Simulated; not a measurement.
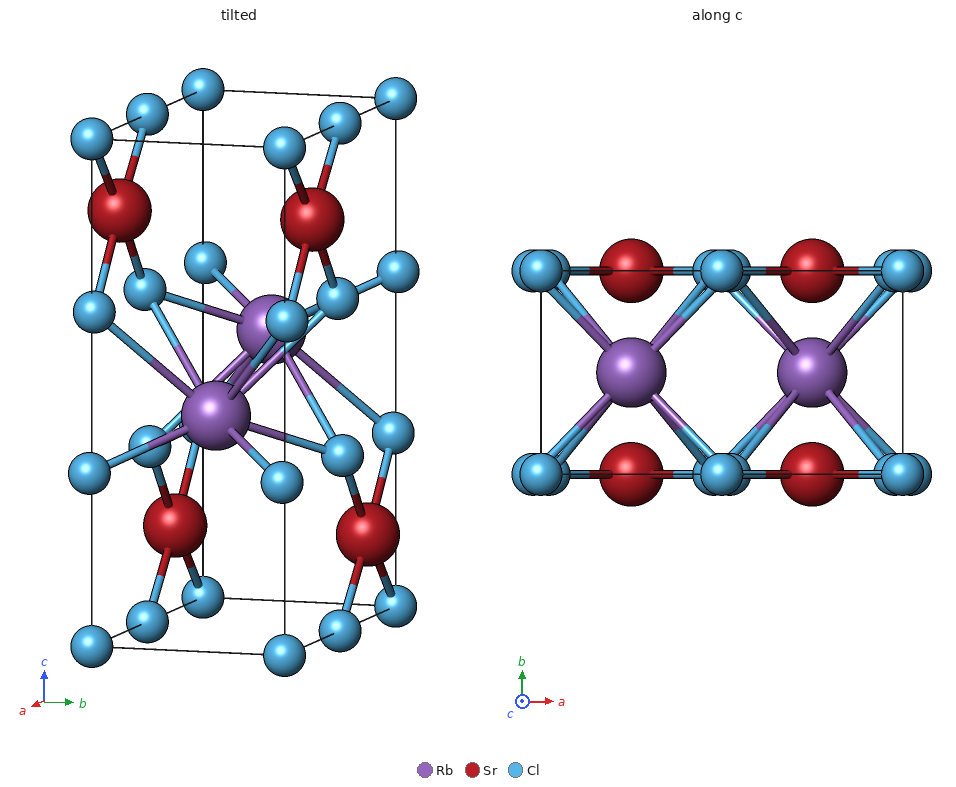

Drawn in the ball-and-stick manner and seen slightly off an axis and along the c axis. The box is the conventional unit cell; atoms on or close to its faces, edges and corners are drawn wherever they repeat. Cell: a = 8.14 Å, b = 4.58 Å, c = 11.60 Å, α = 90.00°, β = 90.00°, γ = 90.00°.

The model was built from a structure type filled with these elements by a generator (whether the compound takes this form wasn't checked). Earlier steps of the study may have refined or changed the cell and positions. It was run through an electronic-structure code as a DFT input.

Question: Notes on the structure:

Answer: It has the composition RbSrCl₃. Space group: Pmma (No. 51). Lattice: primitive orthorhombic. Cell content 2 Rb, 2 Sr, 6 Cl; Z = 2. Rb bonds to eight Cl at about 3.4 to 3.9 Å. Sr is linked to four Cl in a square planar arrangement at about 2.8 Å. Cl takes two kinds of site: 4i with four Rb and one Sr (about 3.4 to 3.9 Å to Rb, 2.8 Å to Sr); 2a with two Sr in a linear arrangement at about 2.8 Å. The bonds build a three-dimensional framework.

Run with DFT PBE, scalar-relativistic, plane waves, PAW and these settings: 420 eV cutoff, k-point mesh 4×6×2, Gaussian smearing of 0.02 eV, no spin polarisation.

Question: What is the electronic character?

Answer: An insulator at this level, with a gap of 3.07 eV, indirect.

Question: Give the Bader charge of each element.

Answer: Rb +0.88 e; Sr +1.60 e; Cl -0.83 e.

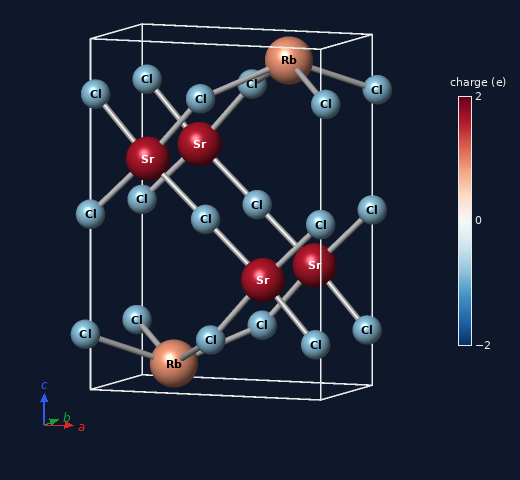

The atoms coloured by those charges. The run's cell of 10 atoms is drawn, so axes and origin can differ from the first picture.

Question: Can this geometry be taken as optimised?

Answer: Yes. The largest force is 0.01 eV/Å. The pressure is 0.0 GPa, close to zero.

Timing: the PBE single point behind this (10 atoms in its input) took 7.6 min (wall time) on one thread of Arm Neoverse N1, with a peak memory of 1.5 GiB. Launch command: `dft run input.yaml --threads 1 --pin off --max-ram 2560MiB --backend cpu --events-out ev --progress --plain --runs-dir out`. The host was shared, and the program was a development build.
